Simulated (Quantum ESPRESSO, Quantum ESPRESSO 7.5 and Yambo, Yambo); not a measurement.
## Converging GW for TlBr (Pm-3m) in Yambo

Wanted: a converged G0W0 gap of TlBr (Pm-3m), or an estimate of the limit.

Program: Quantum ESPRESSO 7.5 and Yambo 5.3.0. Level of theory: PBE and many-body steps on it, plane waves. Results are calculated unless marked as measured.

### 1. Starting point

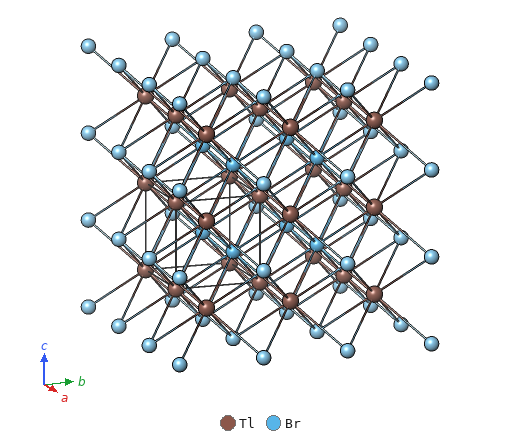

Start, viewed slightly off an axis; thallium brown, bromine blue. 2×2×2 cells are drawn. Some periodic images of atoms are drawn too.

The cell and positions come from the Crystallography Open Database and are kept as given unless a step says otherwise. Spin-orbit coupling is left out unless a step names it.

### 2. Empty states on the mesh, 4×4×4 mesh, 414 bands

This step: Quantum ESPRESSO 7.5; DFT, PBE, plane waves, norm-conserving pseudopotentials.

The sums over transitions need many empty states on a uniform mesh; this step solves for them.

pw.in reads:

```
&control
  calculation = 'nscf'
  prefix = 'x'
  outdir = 'o'
  pseudo_dir = 'pseudo'
/
&system
  ibrav = 0
  nat = 2
  ntyp = 2
  ecutwfc = 54.0
  nbnd = 414
  force_symmorphic = .true.
/
&electrons
  conv_thr = 1e-9
  electron_maxstep = 80
  diago_full_acc = .true.
  diago_thr_init = 5e-6
/
ATOMIC_SPECIES
  Tl 204.38 Tl.upf
  Br 79.904 Br.upf
CELL_PARAMETERS angstrom
  3.9800000000 0.0000000000 0.0000000000
  0.0000000000 3.9800000000 0.0000000000
  0.0000000000 0.0000000000 3.9800000000
ATOMIC_POSITIONS crystal
  Tl 0.0000000000 0.0000000000 0.0000000000
  Br 0.5000000000 0.5000000000 0.5000000000
K_POINTS automatic
  4 4 4 0 0 0
```

Run with:

```
OMP_NUM_THREADS=1 mpirun -n 4 pw.x -nk 4 -in pw.in > pw.out
```

Log:

```text
Program PWSCF v.7.5 starts

     This program is part of the open-source Quantum ESPRESSO suite
     for quantum simulation of materials; please cite
         "P. Giannozzi et al., J. Phys.:Condens. Matter 21 395502 (2009);
         "P. Giannozzi et al., J. Phys.:Condens. Matter 29 465901 (2017);
         "P. Giannozzi et al., J. Chem. Phys. 152 154105 (2020);
     in publications or presentations arising from this work. More details at

     Atomic positions and unit cell read from directory:
     o/x.save/

     Message from routine setup:
[...]
57.7697  57.7697  58.2772  59.5565  64.6283  64.8592  65.0582  65.0582
     [... 40 further rows ...]
   190.3901 190.4604 190.9788 192.2717 192.6974 192.6974 193.1131 193.7604
   193.8112 193.8112 196.9290 196.9974 196.9974 197.3478

          k = 0.0000 0.2500 0.2500 (  2848 PWs)   bands (ev):

     [... further k-points ...]

     highest occupied, lowest unoccupied level (ev):     5.3267    7.1899

     XML data file, pseudopotentials, collected wavefunctions

=------------------------------------------------------------------------------=
   JOB DONE.
=------------------------------------------------------------------------------=
```

Wall time 94 s (4 MPI ranks of Arm Neoverse N1, shared host); peak memory 0.67 GiB.

Numbers from this step:

- gap: 1.863 eV
- k of the valence top: 0, 0, -0.5
- k of the conduction bottom: 0, 0, -0.5
- least direct gap: 1.863 eV
- k points computed: 10
- lowest point of the top converged band, above the valence top: 187.2115 eV

On this mesh the gap is 1.863 eV.

The density comes from a self-consistent run that is not shown.

### 3. Conversion and set-up

This step: Yambo 5.3.0; conversion and set-up on PBE, plane waves, norm-conserving pseudopotentials.

The states are converted to the many-body program's format and the q mesh is built.

Run with:

```
(cd o/x.save; p2y > p2y.log; mv SAVE ../..); yambo > setup.log
```

Log:

```text
 Yambo, version 5.3.0

 [02] CORE Variables Setup
 =========================

  [02.01] Unit cells
  ==================

  Cell kind             :  CUB
  Atoms in the cell     :  Tl  Br
  number of Tl atoms    :  1
  number of Br atoms    :  1

  List of atomic masses
  Mass of Tl    :  204.3800
  Mass of Br    :  79.90400

  List of atomic coordinates    : [cc]
  Tl1       :  0.000000  0.000000  0.000000  order 1
  Br1       :  3.760555  3.760555  3.760555  order 2

  Alat factors          :  7.521110  7.521110  7.521110 [a.u.]
  Direct lattice volume :  425.4473 [a.u.]
[...]
IBZ Q-points                                      :  10
 BZ  Q-points                                      :   64

 K/Q-points units:
 rlu = crystal or reduced units; cc = cartesian coordinates; iku = interal k-units

 Q [ 1]         [rlu]:  0.000000  0.000000  0.000000
 Q [ 2]         [rlu]:  0.000000  0.000000  0.250000
 Q [ 3]         [rlu]:  0.000000  0.000000 -0.500000
[...]
Q [ 8]         [rlu]:  0.250000  0.250000 -0.500000
 Q [ 9]         [rlu]:  0.250000 -0.500000 -0.500000
 Q [10]         [rlu]: -0.500000 -0.500000 -0.500000

  [03.01] X indexes
  =================

   [03.01.01] Sigma indexes
   ========================

 [06] Game Over & Game summary
```

### 4. 60 bands, 74.8 eV

Now the one-shot GW correction: screening in the RPA, then the self-energy of the levels asked for.

This step: G0W0 on PBE, plane waves, norm-conserving pseudopotentials.

gw1.in reads:

```
HF_and_locXC
gw0
dyson
ppa
em1d
rim_cut
RandQpts= 1000000
RandGvec= 1 RL
EXXRLvcs= 54 Ry
VXCRLvcs= 216 Ry
Chimod= "HARTREE"
% BndsRnXp
 1 | 60 |
%
NGsBlkXp= 5.5 Ry
% LongDrXp
 1 | 1 | 1 |
%
% GbndRnge
 1 | 60 |
%
DysSolver= "n"
ExtendOut
PPAPntXp= 27.21138 eV
% QPkrange
 3 | 3 | 9 | 12 |
 1 | 1 | 9 | 12 |
%
```

Run with:

```
OMP_NUM_THREADS=1 mpirun -n 4 yambo -F gw1.in -J gw1 -C gw1 > gw1.log
```

Log:

```text
 Yambo, version 5.3.0

 [02] CORE Variables Setup
 =========================

  [... cell, symmetries and grids as in the set-up ...]

  [02.05] Energies & Occupations
  ==============================

  [X] === General ===
  [X] Electronic Temperature                        :  0.000000  0.000000 [eV K]
  [X] Bosonic    Temperature                        :  0.000000  0.000000 [eV K]
  [X] Finite Temperature mode                       : no
  [X] El. density                                   :  0.31723E+24 [cm-3]
  [X] Fermi Level                                   :  5.326677 [eV]

  [X] === Gaps and Widths ===
  [X] Conduction Band Min                           :  1.863174 [eV]
  [X] Valence Band Max                              :  0.000000 [eV]
  [X] Filled Bands                                  :  10
  [X] Empty Bands                                   :    11   414
  [X] Direct Gap                                    :  1.863174 [eV]
  [X] Direct Gap localized at k                     :  3
  [X] Indirect Gap                                  :  1.863174 [eV]
  [X] Indirect Gap between kpts                     :  3  3
  [X] Last valence band width                       :  1.915183 [eV]
  [X] 1st conduction band width                     :  5.157283 [eV]

 [03] Transferred momenta grid and indexing
 ==========================================

 IBZ Q-points                                      :  10
 BZ  Q-points                                      :   64

 K/Q-points units:
 rlu = crystal or reduced units; cc = cartesian coordinates; iku = interal k-units

 Q [ 1]         [rlu]:  0.000000  0.000000  0.000000
 Q [ 2]         [rlu]:  0.000000  0.000000  0.250000
 Q [ 3]         [rlu]:  0.000000  0.000000 -0.500000
 Q [ 4]         [rlu]:  0.000000  0.250000  0.250000
 Q [ 5]         [rlu]:  0.000000  0.250000 -0.500000
 Q [ 6]         [rlu]:  0.000000 -0.500000 -0.500000
 Q [ 7]         [rlu]:  0.250000  0.250000  0.250000
 Q [ 8]         [rlu]:  0.250000  0.250000 -0.500000
 Q [ 9]         [rlu]:  0.250000 -0.500000 -0.500000
 Q [10]         [rlu]: -0.500000 -0.500000 -0.500000

 [04] Coloumb potential Random Integration (RIM)
 ===============================================

  [04.01] RIM initialization
  ==========================

  * Diagonal components only detected *

  8 x (sBL volume)        :  0.072879 [a.u.]
  sBZ random points       :  1000000
  Points outside the sBZ  :   7992674
  RL volume               :  0.583034 [a.u.]
  Integrated volume       :  0.583568 [a.u.]

  [04.02] RIM integrals
  =====================

  Gamma point sphere radius             :  0.075768 [a.u.]
  Points outside the sphere             :   799758
  [Int_sBZ(q=0) 1/q^2]*(Vol_sBZ)^(-1/3) =:  7.677921
                                 should be <:  7.795600

  Summary of Coulomb integrals for non-metallic bands |Q|[au] RIM/Bare

  Q [1] 0.100000E-4 0.984904 * Q [2] 0.208852 1.050352
  Q [4] 0.295361 1.048056 * Q [7] 0.361742 1.034451
  Q [3] 0.417703 1.019613 * Q [5] 0.467007 1.017752
  Q [8] 0.511580 1.015471 * Q [6] 0.590722 1.012155
  Q [9] 0.626555 1.010963 * Q [10] 0.723483 1.008585

 [WARNING] [Xp] User bands 1-60 break level degeneracy

 [05] Dipoles
 ============

  [05.01] Setup: observables and procedures
  =========================================

 [06] Dynamic Dielectric Matrix (PPA)
 ====================================

 [WR./gw1//ndb.pp]---------------------------------------------------------------
  Brillouin Zone Q/K grids (IBZ/BZ)                :   10   64   10   64
  RL vectors                                       :   3695 [WF]
  Coulomb cutoff potential                         : none
  Electronic Temperature                           :  0.000000 [K]
  Bosonic    Temperature                           :  0.000000 [K]
  PPA    diel. fun.  energies                      : Perdew, Burke & Ernzerhof(X)+Perdew, Burke & Ernzerhof(C)
  wavefunctions                                    : Perdew, Burke & Ernzerhof(X)+Perdew, Burke & Ernzerhof(C)
  Global Gauge                                     : length
  X matrix size                                    :  123
  X band range                                     :    1   60
  X e/h energy range                               : -1.000000 -1.000000 [eV]
  X Time ordering                                  : R
  X Hxc Kernel                                     : HARTREE
  X Drude frequency                                :  0.000000  0.000000
  X poles                                          :  100.0000 [o/o]
  RL vectors in the sum                            :   3695
  [r,Vnl] included                                 : yes
  Field direction                                  :  0.577350E-5  0.577350E-5  0.577350E-5
  BZ energy Double Grid                            : no
  BZ energy DbGd points                            : 0
  BZ Q point size factor                           : -1.000000
  X Optical Averaged directions                    : none

 [07] Local Exchange-Correlation + Non-Local Fock
 ================================================

 [VXC] Plane waves :  22887
 [EXS] Plane waves :  2945

 QP @ state[ 1 ] K range:  1  1
 QP @ state[ 1 ] b range:   9  12
 QP @ state[ 2 ] K range:  3  3
 QP @ state[ 2 ] b range:   9  12

 [xc] Functional : Perdew, Burke & Ernzerhof(X)+Perdew, Burke & Ernzerhof(C)
 [xc] LIBXC used to calculate xc functional
  PP Number of Atomic Species                      :  2
  NLCC RL compoments                               :  22887
  PP Number of Atomic Species                      :  2
  NLCC RL compoments                               :  22887

 [xc] E_xc :  -9.261713 [Ha]
      E_xc :  -18.52343 [Ry]

  Local XC kind (lXC) : Perdew, Burke & Ernzerhof(X)+Perdew, Burke & Ernzerhof(C)
  Non-Local XC kind (nlXC) : Hartree-Fock

  Corrections @ K [1] :  [eV]
 <9|nlXC|9> = -16.00625 -0.48839E-17 <9|lXC|9> = -12.37928 -0.94408E-16
 <10|nlXC|10> = -16.00609  0.71274E-17 <10|lXC|10> = -12.37928  0.000000
 <11|nlXC|11> = -3.671620  0.82725E-18 <11|lXC|11> = -8.095843  0.23602E-16
 <12|nlXC|12> = -3.671620 -0.11257E-17 <12|lXC|12> = -8.095843  0.000000

  Corrections @ K [3] :  [eV]
 <9|nlXC|9> = -16.40698  0.12238E-16 <9|lXC|9> = -13.03932 -0.94408E-16
 <10|nlXC|10> = -15.67724 -0.10554E-16 <10|lXC|10> = -13.33742 -0.70806E-16
 <11|nlXC|11> = -5.861736 -0.79236E-19 <11|lXC|11> = -8.630644  0.47204E-16
 <12|nlXC|12> = -5.882919 -0.86902E-18 <12|lXC|12> = -9.444452 -0.28323E-15

 [08] Dyson equation: Newton solver
 ==================================

  [08.01] G0W0 (W PPA)
  ====================

  [  GW  ] Bands range     :    1   60
  [GW/PPA] G damping       :  0.100000 [eV]

  QP @ state[ 1 ] K range:  1  1
  QP @ state[ 1 ] b range:   9  12
  QP @ state[ 2 ] K range:  3  3
  QP @ state[ 2 ] b range:   9  12

   Sc/G bands                                       :    1   60
   Sc/G damping                                     :  0.100000 ev
   Sc bands terminator                              : no
   Sx RL components                                 :  2945

   QP @ state[ 1 ] K range                          :  1  1
   QP @ state[ 1 ] b range                          :   9  12
   QP @ state[ 2 ] K range                          :  3  3
   QP @ state[ 2 ] b range                          :   9  12
   GF energies kind                                 : Perdew, Burke & Ernzerhof(X)+Perdew, Burke & Ernzerhof(C)
   GF WF`s kind                                     : Perdew, Burke & Ernzerhof(X)+Perdew, Burke & Ernzerhof(C)
   Xs energies kind                                 : Perdew, Burke & Ernzerhof(X)+Perdew, Burke & Ernzerhof(C)
   Xs WF`s kind                                     : Perdew, Burke & Ernzerhof(X)+Perdew, Burke & Ernzerhof(C)

 [11] Game Over & Game summary
```

This step gave:

```yaml
g0w0_gap_on_the_points_computed: 2.642 eV
starting_gap_on_the_mesh: 1.863 eV
k_of_the_valence_top: 0, 0, -0.5
k_of_the_conduction_bottom: 0, 0, -0.5
least_direct_g0w0_gap_on_the_computed_points: 2.642 eV
z_at_the_valence_top: 0.8080
z_at_the_conduction_bottom: 0.8327
```

The gap on the mesh goes from 1.86 eV to 2.64 eV, a correction of +0.78 eV.

[end of part 1 of 2]

[Paths, hosts, dates, memory and timing lines, banners, echoed tables and standing remarks are left out of the program output.]

[Logs are printed without paths, hosts, clocks, repeated set-up lines and the standing remarks that a program may print on its own settings, such as how far it seeks lower states.]

[Runs of the session that timed out or met a known fault of the program may be left out.]

[Hosts, paths, dates, database ids (printed as entryN), source tags and the programs' standing remarks are cut or masked in the printed files.]
